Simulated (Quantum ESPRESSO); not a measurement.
# Infrared lines of BaO

BaO (space group Fm3̄m, No. 225), with a = 5.523 Å. Zone-centre modes computed with vdW-DF-cx in Quantum ESPRESSO (a plane-wave cutoff of 612 eV and 12 × 12 × 12 k-points), at the computed lattice constants. Each line is drawn with a width of 4 cm⁻¹, chosen for the plot; the lines are those of transverse modes, and the longitudinal ones of polar modes lie higher.

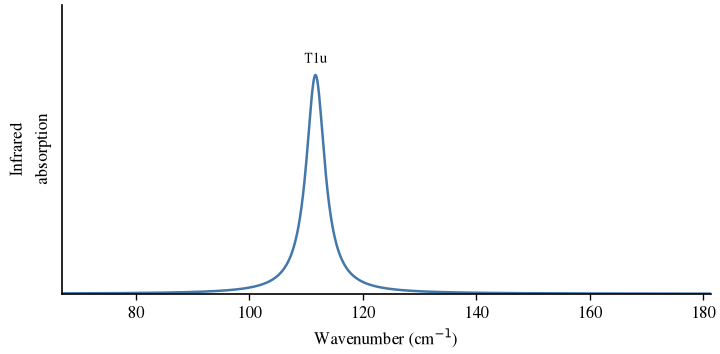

With two atoms in the primitive cell there are 3 optical modes. The two transverse ones lie at 111.7 cm⁻¹; the longitudinal one is lifted by its electric field.

Wall times in the study that this comes from, which may hold more runs than are used here (vdW-DF-cx, BaO, 2 atoms, k-mesh 12×12×12, cutoff 45 Ry), on shared hosts:

| program | run | hardware | wall time |
| --- | --- | --- | --- |
| Quantum ESPRESSO's pw.x | SCF | 4 MPI ranks of Arm Neoverse V1 | 26 s |
| Quantum ESPRESSO's ph.x | phonons by linear response | 4 MPI ranks of Arm Neoverse V1 | 2.4 min |
| Quantum ESPRESSO's dynmat.x | zone-centre modes, IR and Raman | 1 thread of Arm Neoverse V1 | 0.46 s |

Each time is that of one step. Some steps read the files of earlier runs, which need not all be listed here.

[This study's Quantum ESPRESSO runs used version 7.5.]
